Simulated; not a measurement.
**AlP (singlet): from Hartree-Fock to the top rungs at distance Al1–P2 = 2.824 Å, cc-pVDZ**

How much of the correlation energy of AlP (singlet) does each wave-function method recover here?

Program: an electronic-structure code, Gaussian basis. Level of theory: cc-pVDZ, core rule «outside noble gas», up to 10 orbitals frozen. These are calculated values, not measurements.

To be run: UHF; CCSD(T) on RHF; CCSD(T) on UHF; BCCD(T) on RHF; CISD; CCSDT(Q) on RHF; CCSDT(Q) on UHF; CCSDTQ on RHF; CASSCF and MRCISD+Q, 2 electrons in 2 orbitals; CASSCF and NEVPT2, 2 electrons in 2 orbitals; CASSCF and MRCISD+Q, 8 electrons in 8 orbitals; CASSCF and MRCISD+Q(relaxed), 8 electrons in 8 orbitals; CASSCF and NEVPT2, 8 electrons in 8 orbitals.

32 further runs of the same task are left out: 6 for a known fault of the program, 21 that didn't finish, 5 set aside as unsound or not needed.

### 1 The geometry

The geometry derives from a PBE0/def2-TZVP stationary point (not a proven minimum). One bond is set to the value named and the two fragments are kept rigid.

2 atoms, charge 0, spin multiplicity 1.

Atoms are counted from 1 here; the program's logs count them from 0.

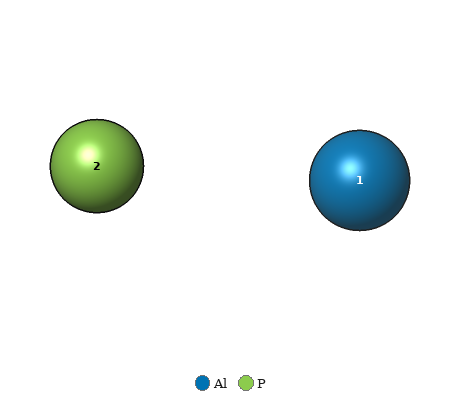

The geometry (aluminium blue, phosphorus green); atoms are numbered from 1 in the order of the file.

Coordinates:

```
atom   x (Å)   y (Å)   z (Å)
 Al1  0.0000  0.0000  0.0000
  P2  0.0000  0.0000  2.8240
```

In the tables R marks a restricted determinant and U an unrestricted one; 'pair' is the active space of 2 electrons in 2 orbitals; 'valence' is the active space of 8 electrons in 8 orbitals; energies count from the table's Hartree-Fock row.

### 2 UHF

File in.yaml:

```yaml
crystal:
  periodic: [false, false, false]
  atoms:
    - {symbol: Al, position_ang: [0.000000, 0.000000, 0.000000]}
    - {symbol: P, position_ang: [0.000000, 0.000000, 2.824000]}
basis:
  gaussian: {orbitals: cc-pVDZ}
magnetization: {spin_polarized: true, initial_magnetization: 0}
hamiltonian: {xc: hf}
output: {orbitals: {seedname: orbitals}}
```

The run is started by

```
dft run in.yaml --threads 1 --pin off --events-out ev --progress --plain --max-ram 2393MiB
```

The program printed:

```text
Functional definition: HF
  name "HF"
  cite "Fock, Z. Phys. 61, 126 (1930) doi:10.1007/BF01340294"
  parent pbe
  exchange = exact_x
  correlation = 0
374 factors; integrals over basis functions are off by at most 9.8e-4 eV
mean field evaluation 1: about -15847.7122 eV, gradient 1.3e1 eV
mean field evaluation 2: about -15847.7387 eV, gradient 1.3e1 eV
mean field evaluation 4: about -15850.2223 eV, gradient 1.3e0 eV
mean field evaluation 8: about -15850.2813 eV, gradient 2.6e-1 eV
mean field evaluation 16: about -15850.5453 eV, gradient 1.7e0 eV
mean field evaluation 32: about -15853.1142 eV, gradient 7.2e-2 eV
mean field evaluation 64: about -15852.6057 eV, gradient 4.4e0 eV
mean field evaluation 96: about -15853.1156 eV, gradient 4.1e-2 eV
mean field evaluation 128: about -15852.9483 eV, gradient 7.6e-1 eV
mean field evaluation 160: about -15852.4298 eV, gradient 3.8e-1 eV
mean field evaluation 192: about -15851.2786 eV, gradient 5.4e0 eV
mean field evaluation 224: about -15852.3780 eV, gradient 5.4e-1 eV
mean field evaluation 256: about -15851.0807 eV, gradient 1.7e0 eV
mean field evaluation 288: about -15850.1852 eV, gradient 1.3e0 eV
mean field evaluation 320: about -15850.6257 eV, gradient 5.9e0 eV
mean field -15853.11642324 eV, -582.5912829257 hartree, gradient 4.7e-7 eV, S^2 1.021279; 10 other end points of the search recorded, 0 dependent functions left out
reference -15853.11642324 eV, -582.5912829257 hartree; 14, 14 occupied and 22, 22 virtual orbitals, 374 factors
Total energy: -15853.11642324 eV, -582.5912829257 hartree
```

It took 1.5 s on 1 thread of Arm Neoverse V1, shared host.

From the report: ⟨S²⟩ of the determinant 1.021 (pure singlet: 0.00). The determinant is far from a pure spin state, so its energy mixes those of several spin states (harmless only where they are near-degenerate, as at dissociation).

The unrestricted solution breaks the spin symmetry, so the restricted determinant is unstable here.

### 3 CCSD(T) on RHF

File in.yaml:

```yaml
crystal:
  periodic: [false, false, false]
  atoms:
    - {symbol: Al, position_ang: [0.000000, 0.000000, 0.000000]}
    - {symbol: P, position_ang: [0.000000, 0.000000, 2.824000]}
basis:
  gaussian: {orbitals: cc-pVDZ}
magnetization: {spin_polarized: false}
correlation: {method: ccsd_t, electrons: outside_noble_gas}
output: {forces: true}
```

The command is unchanged.

The program printed, shortened:

```text
Functional definition: HF
  name "HF"
  cite "Fock, Z. Phys. 61, 126 (1930) doi:10.1007/BF01340294"
  parent pbe
[...]
374 factors; integrals over basis functions are off by at most 9.8e-4 eV
[...]
mean field -15851.72738796 eV, -582.5402368207 hartree, gradient 8.9e-7 eV, S^2 0.000000; 11 other end points of the search recorded, 0 dependent functions left out; unrestricted orbitals would lower it
determinant -15851.72738796 eV, -582.5402368207 hartree, with singles and doubles -15856.30912864 eV, -582.7086126853 hartree
determinant -15850.28354443 eV, -582.4871765498 hartree, with singles and doubles -15855.37149974 eV, -582.6741554587 hartree
[...]
unrestricted determinant -15853.11642321 eV, -582.5912829246 hartree, S^2 1.0213
10 core orbitals not correlated: weight in the atoms' cores, before any rotation towards them, 1.000 or more for the frozen orbitals, at most 0.000 for the correlated occupied ones
reference -15851.72738796 eV, -582.5402368207 hartree; 4, 4 occupied and 22, 22 virtual orbitals, 374 factors
second order -3.51202314 eV of doubles, -0.00000000 eV of singles
cycle   1  -4.58350981 eV  change   -1.8e-3 eV  update   7.1e-3
[...]
cycle  16  -4.59994640 eV  change    4.4e-7 eV  update   6.1e-7
perturbative correction -0.21294713 eV, -0.0078256627 hartree
[...]
Total energy: -15856.54028149 eV, -582.7171073956 hartree
Atom 0 at     0.000000     0.000000     0.000000 Å, force    -0.000000     0.000000     1.500603 eV/Å
Atom 1 at     0.000000     0.000000     2.824000 Å, force     0.000000    -0.000000    -1.500603 eV/Å
Dipole moment:    -0.000000     0.000000    -0.392551 e Å
```

It took 3 s on 1 thread of Arm Neoverse V1, shared host.

From the report: correlation -4.8129 eV; T1 0.025; largest double amplitude 0.17.

### 4 CCSD(T) on UHF

Edit in.yaml of step 3 so:

```diff
@@ -7,3 +7,3 @@
   gaussian: {orbitals: cc-pVDZ}
-magnetization: {spin_polarized: false}
+magnetization: {spin_polarized: true, initial_magnetization: 0}
 correlation: {method: ccsd_t, electrons: outside_noble_gas}
```

Same command.

The program printed, shortened:

```text
Functional definition: HF
  name "HF"
  cite "Fock, Z. Phys. 61, 126 (1930) doi:10.1007/BF01340294"
  parent pbe
[...]
374 factors; integrals over basis functions are off by at most 9.8e-4 eV
[...]
mean field -15853.11642324 eV, -582.5912829257 hartree, gradient 1.2e-6 eV, S^2 1.021279; 28 other end points of the search recorded, 0 dependent functions left out
determinant -15853.11642324 eV, -582.5912829257 hartree, with singles and doubles -15857.19707059 eV, -582.7412439500 hartree
determinant -15852.44236520 eV, -582.5665117498 hartree, with singles and doubles -15856.44045978 eV, -582.7134390157 hartree
determinant -15852.38802959 eV, -582.5645149529 hartree, with singles and doubles -15856.54045632 eV, -582.7171138206 hartree
determinant -15851.73093888 eV, -582.5403673147 hartree, with singles and doubles -15855.35245339 eV, -582.6734555182 hartree
[...]
10 core orbitals not correlated: weight in the atoms' cores, before any rotation towards them, 1.000 or more for the frozen orbitals, at most 0.000 for the correlated occupied ones
reference -15853.11642324 eV, -582.5912829257 hartree; 4, 4 occupied and 22, 22 virtual orbitals, 374 factors
second order -3.05420884 eV of doubles, -0.00000000 eV of singles
cycle   1  -4.08346217 eV  change   -2.8e-3 eV  update   7.1e-3
[...]
cycle  18  -4.10939945 eV  change    2.3e-8 eV  update   3.7e-8
perturbative correction -0.22080834 eV, -0.0081145567 hartree
WARN: the results are in doubt because among natural orbitals the method converges to other amplitudes
[...]
Total energy: -15857.44663102 eV, -582.7504151266 hartree
Atom 0 at     0.000000     0.000000     0.000000 Å, force     0.000000    -0.000000     1.307148 eV/Å
Atom 1 at     0.000000     0.000000     2.824000 Å, force     0.000000    -0.000000    -1.307148 eV/Å
Dipole moment:    -0.000000     0.000000    -0.447006 e Å
In doubt: among natural orbitals the method converges to other amplitudes
```

It took 11 s on 1 thread of Arm Neoverse V1, shared host.

From the report: ⟨S²⟩ of the determinant 1.021 (pure singlet: 0.00); correlation -4.3302 eV; T1 0.022; largest double amplitude 0.17. The determinant is far from a pure spin state, so its energy mixes those of several spin states (harmless only where they are near-degenerate, as at dissociation). Mind the lines of doubt at the end of the log.

### 5 BCCD(T) on RHF

File in.yaml:

```yaml
crystal:
  periodic: [false, false, false]
  atoms:
    - {symbol: Al, position_ang: [0.000000, 0.000000, 0.000000]}
    - {symbol: P, position_ang: [0.000000, 0.000000, 2.824000]}
basis:
  gaussian: {orbitals: cc-pVDZ}
magnetization: {spin_polarized: false}
correlation: {method: bccd_t, electrons: outside_noble_gas}
```

Same command.

The program printed, shortened:

```text
Functional definition: HF
  name "HF"
  cite "Fock, Z. Phys. 61, 126 (1930) doi:10.1007/BF01340294"
  parent pbe
[...]
374 factors; integrals over basis functions are off by at most 9.8e-4 eV
[...]
mean field -15851.72738796 eV, -582.5402368207 hartree, gradient 8.9e-7 eV, S^2 0.000000; 11 other end points of the search recorded, 0 dependent functions left out; unrestricted orbitals would lower it
determinant -15851.72738796 eV, -582.5402368207 hartree, with singles and doubles -15856.30912864 eV, -582.7086126853 hartree
determinant -15850.28354443 eV, -582.4871765498 hartree, with singles and doubles -15855.37149974 eV, -582.6741554587 hartree
[...]
unrestricted determinant -15853.11642321 eV, -582.5912829246 hartree, S^2 1.0213
10 core orbitals not correlated: weight in the atoms' cores, before any rotation towards them, 1.000 or more for the frozen orbitals, at most 0.000 for the correlated occupied ones
reference -15851.72738796 eV, -582.5402368207 hartree; 4, 4 occupied and 22, 22 virtual orbitals, 374 factors
second order -3.51202314 eV of doubles, -0.00000000 eV of singles
cycle   1  -4.56978805 eV  change    1.2e-2 eV  update   1.4e-2
[...]
cycle  13  -4.58442671 eV  change   -9.0e-7 eV  update   5.5e-6
perturbative correction -0.22589449 eV, -0.0083014695 hartree
Total energy: -15856.53770916 eV, -582.7170128643 hartree
```

Wall time 2.8 s (1 thread of Arm Neoverse V1, shared host).

From the report: correlation -4.8103 eV; largest double amplitude 0.19.

### 6 CISD

File in.yaml:

```yaml
crystal:
  periodic: [false, false, false]
  atoms:
    - {symbol: Al, position_ang: [0.000000, 0.000000, 0.000000]}
    - {symbol: P, position_ang: [0.000000, 0.000000, 2.824000]}
basis:
  gaussian: {orbitals: cc-pVDZ}
correlation: {active_space: {ras: {orbitals: [4, 0, 22], electrons: 8, max_holes: 2, max_particles: 2}, fixed_orbitals: true}}
```

Same command.

The program printed, shortened:

```text
Functional definition: HF
  name "HF"
  cite "Fock, Z. Phys. 61, 126 (1930) doi:10.1007/BF01340294"
  parent pbe
[...]
374 factors; integrals over basis functions are off by at most 9.8e-4 eV
[...]
mean field -15851.72738796 eV, -582.5402368207 hartree, gradient 8.9e-7 eV, S^2 0.000000; 11 other end points of the search recorded, 0 dependent functions left out
reference -15851.72738796 eV, -582.5402368207 hartree; 14, 14 occupied and 22, 22 virtual orbitals, 374 factors
state -15855.89218179 eV, -582.6932901710 hartree
Total energy: -15855.89218179 eV, -582.6932901710 hartree
```

Wall time 1.3 s (1 thread of Arm Neoverse V1, shared host).

From the report: 2,923 determinants.

### 7 CCSDT(Q) on RHF

File in.yaml:

```yaml
crystal:
  periodic: [false, false, false]
  atoms:
    - {symbol: Al, position_ang: [0.000000, 0.000000, 0.000000]}
    - {symbol: P, position_ang: [0.000000, 0.000000, 2.824000]}
basis:
  gaussian: {orbitals: cc-pVDZ}
magnetization: {spin_polarized: false}
correlation: {method: ccsdt_q, electrons: outside_noble_gas}
```

Same command.

The program printed, shortened:

```text
Functional definition: HF
  name "HF"
  cite "Fock, Z. Phys. 61, 126 (1930) doi:10.1007/BF01340294"
  parent pbe
[...]
654 factors; integrals over basis functions are off by at most 7.3e-8 eV
[...]
mean field -15851.72739174 eV, -582.5402369599 hartree, gradient 9.1e-7 eV, S^2 0.000000; 11 other end points of the search recorded, 0 dependent functions left out; unrestricted orbitals would lower it
[...]
determinant -15851.72739174 eV, -582.5402369599 hartree, with singles and doubles -15856.30915409 eV, -582.7086136205 hartree
determinant -15850.28357689 eV, -582.4871777426 hartree, with singles and doubles -15855.37153856 eV, -582.6741568852 hartree
[...]
unrestricted determinant -15853.11643219 eV, -582.5912832548 hartree, S^2 1.0213
10 core orbitals not correlated: weight in the atoms' cores, before any rotation towards them, 1.000 or more for the frozen orbitals, at most 0.000 for the correlated occupied ones
reference -15851.72739174 eV, -582.5402369599 hartree; 4, 4 occupied and 22, 22 virtual orbitals, 654 factors
second order -3.51206429 eV of doubles, -0.00000000 eV of singles
cycle   1  -4.15962152 eV  change   -6.5e-1 eV  update   1.1e-1
[...]
cycle  37  -4.98491258 eV  change   -7.8e-8 eV  update   2.8e-7
perturbative correction -0.06582221 eV, -0.0024189216 hartree
WARN: these amplitudes may be one of several solutions (largest doubles amplitude 0.66, level shift 0.00 eV)
Total energy: -15856.77812653 eV, -582.7258480398 hartree
```

It took 4.8 s on 1 thread of Arm Neoverse V1, shared host.

From the report: correlation -5.0507 eV; T1 0.025; largest double amplitude 0.66. The report flags that the cluster equations may have other roots.

### 8 CCSDT(Q) on UHF

Edit in.yaml of step 7 so:

```diff
@@ -7,3 +7,3 @@
   gaussian: {orbitals: cc-pVDZ}
-magnetization: {spin_polarized: false}
+magnetization: {spin_polarized: true, initial_magnetization: 0}
 correlation: {method: ccsdt_q, electrons: outside_noble_gas}
```

Launched as before.

The program printed, shortened:

```text
Functional definition: HF
  name "HF"
  cite "Fock, Z. Phys. 61, 126 (1930) doi:10.1007/BF01340294"
  parent pbe
[...]
654 factors; integrals over basis functions are off by at most 7.3e-8 eV
[...]
mean field -15853.11643228 eV, -582.5912832580 hartree, gradient 1.2e-7 eV, S^2 1.021279; 28 other end points of the search recorded, 0 dependent functions left out
determinant -15853.11643228 eV, -582.5912832580 hartree, with singles and doubles -15857.19709043 eV, -582.7412446789 hartree
determinant -15852.44238252 eV, -582.5665123861 hartree, with singles and doubles -15856.44048352 eV, -582.7134398881 hartree
determinant -15852.38804506 eV, -582.5645155212 hartree, with singles and doubles -15856.54047973 eV, -582.7171146810 hartree
determinant -15851.73096934 eV, -582.5403684341 hartree, with singles and doubles -15855.35249077 eV, -582.6734568919 hartree
[...]
determinant -15850.06056453 eV, -582.4789821895 hartree, with singles and doubles -15854.12988899 eV, -582.6285271053 hartree
determinant -15849.81342210 eV, -582.4698998727 hartree, with singles and doubles -15854.37093145 eV, -582.6373852522 hartree
10 core orbitals not correlated: weight in the atoms' cores, before any rotation towards them, 1.000 or more for the frozen orbitals, at most 0.000 for the correlated occupied ones
reference -15853.11643228 eV, -582.5912832580 hartree; 4, 4 occupied and 22, 22 virtual orbitals, 654 factors
second order -3.05423526 eV of doubles, -0.00000000 eV of singles
cycle   1  -3.68084133 eV  change   -6.3e-1 eV  update   9.6e-2
[...]
cycle  26  -4.63513261 eV  change    2.3e-7 eV  update   6.0e-7
perturbative correction -0.07833736 eV, -0.0028788447 hartree
WARN: the results are in doubt because among natural orbitals full CI differs from the method by +1.225 eV
Total energy: -15857.82990224 eV, -582.7645000842 hartree
In doubt: among natural orbitals full CI differs from the method by +1.225 eV
```

Wall time 19 s (1 thread of Arm Neoverse V1, shared host).

From the report: ⟨S²⟩ of the determinant 1.021 (pure singlet: 0.00); correlation -4.7135 eV; T1 0.021; largest double amplitude 0.54. The determinant is far from a pure spin state, so its energy mixes those of several spin states (harmless only where they are near-degenerate, as at dissociation). The program marks this result as in doubt; its last lines say why.

### 9 CCSDTQ on RHF

File in.yaml:

```yaml
crystal:
  periodic: [false, false, false]
  atoms:
    - {symbol: Al, position_ang: [0.000000, 0.000000, 0.000000]}
    - {symbol: P, position_ang: [0.000000, 0.000000, 2.824000]}
basis:
  gaussian: {orbitals: cc-pVDZ}
magnetization: {spin_polarized: false}
correlation: {method: ccsdtq, electrons: outside_noble_gas}
```

The command is unchanged.

The program printed, shortened:

```text
Functional definition: HF
  name "HF"
  cite "Fock, Z. Phys. 61, 126 (1930) doi:10.1007/BF01340294"
  parent pbe
[...]
654 factors; integrals over basis functions are off by at most 7.3e-8 eV
[...]
mean field -15851.72739174 eV, -582.5402369599 hartree, gradient 9.1e-7 eV, S^2 0.000000; 11 other end points of the search recorded, 0 dependent functions left out; unrestricted orbitals would lower it
[...]
determinant -15851.72739174 eV, -582.5402369599 hartree, with singles and doubles -15856.30915409 eV, -582.7086136205 hartree
determinant -15850.28357689 eV, -582.4871777426 hartree, with singles and doubles -15855.37153856 eV, -582.6741568852 hartree
[...]
unrestricted determinant -15853.11643219 eV, -582.5912832548 hartree, S^2 1.0213
10 core orbitals not correlated: weight in the atoms' cores, before any rotation towards them, 1.000 or more for the frozen orbitals, at most 0.000 for the correlated occupied ones
reference -15851.72739174 eV, -582.5402369599 hartree; 4, 4 occupied and 22, 22 virtual orbitals, 654 factors
second order -3.51206429 eV of doubles, -0.00000000 eV of singles
cycle   1  -4.15962152 eV  change   -6.5e-1 eV  update   1.1e-1
[...]
cycle  12  -5.04319744 eV  change   -7.7e-8 eV  update   3.1e-7
WARN: these amplitudes may be one of several solutions (largest doubles amplitude 0.77, level shift 0.00 eV)
Total energy: -15856.77058918 eV, -582.7255710473 hartree
```

Wall time 83 s (1 thread of Arm Neoverse V1, shared host); peak memory 0.31 GiB.

From the report: correlation -5.0432 eV; T1 0.024; largest double amplitude 0.77. The report flags that the cluster equations may have other roots.

### 10 CASSCF and MRCISD+Q, 2 electrons in 2 orbitals

Edit in.yaml of step 9 so:

```diff
@@ -7,3 +7,2 @@
   gaussian: {orbitals: cc-pVDZ}
-magnetization: {spin_polarized: false}
-correlation: {method: ccsdtq, electrons: outside_noble_gas}
+correlation: {method: fic_mrcisd_q, electrons: outside_noble_gas, active_space: {window: {electrons: 2, orbitals: 2}}}
```

Same command.

The program printed, shortened:

```text
Functional definition: HF
  name "HF"
  cite "Fock, Z. Phys. 61, 126 (1930) doi:10.1007/BF01340294"
  parent pbe
[...]
374 factors; integrals over basis functions are off by at most 9.8e-4 eV
[...]
mean field -15851.72738796 eV, -582.5402368207 hartree, gradient 8.9e-7 eV, S^2 0.000000; 11 other end points of the search recorded, 0 dependent functions left out; unrestricted orbitals would lower it
reference -15851.72738796 eV, -582.5402368207 hartree; 14, 14 occupied and 22, 22 virtual orbitals, 374 factors
state -15852.28209978 eV, -582.5606221042 hartree
contracted CI cycle   1: correlation 0.00000000 eV, 0.0000000000 hartree, residual 1.24e1 eV
contracted CI cycle   2: correlation -3.80591164 eV, -0.1398646732 hartree, residual 2.13e0 eV
contracted CI cycle   3: correlation -3.94962724 eV, -0.1451461240 hartree, residual 6.28e-1 eV
[...]
contracted CI cycle  11: correlation -3.80419821 eV, -0.1398017056 hartree, residual 3.33e-2 eV
contracted CI cycle  12: correlation -3.80424220 eV, -0.1398033224 hartree, residual 1.72e-2 eV
contracted CI cycle  13: correlation -3.80425416 eV, -0.1398037618 hartree, residual 9.71e-3 eV
contracted CI cycle  14: correlation -3.80425828 eV, -0.1398039131 hartree, residual 5.79e-3 eV
contracted CI cycle  15: correlation -3.80425958 eV, -0.1398039610 hartree, residual 2.97e-3 eV
contracted CI cycle  16: correlation -3.80425990 eV, -0.1398039729 hartree, residual 1.52e-3 eV
contracted CI cycle  17: correlation -3.80426000 eV, -0.1398039762 hartree, residual 7.98e-4 eV
contracted CI cycle  18: correlation -3.80426002 eV, -0.1398039771 hartree, residual 4.10e-4 eV
state -15852.18977457 eV, -582.5572292152 hartree; corrected -15856.53961358 eV, -582.7170828505 hartree
state -15852.28209978 eV, -582.5606221042 hartree; corrected -15856.75643988 eV, -582.7250510702 hartree
[...]
Total energy: -15856.75643988 eV, -582.7250510702 hartree
```

Wall time 3.5 s (1 thread of Arm Neoverse V1, shared host).

From the report: 2 determinants; active occupations 1.00, 1.00.

(Part 1 of 2 ends here.)
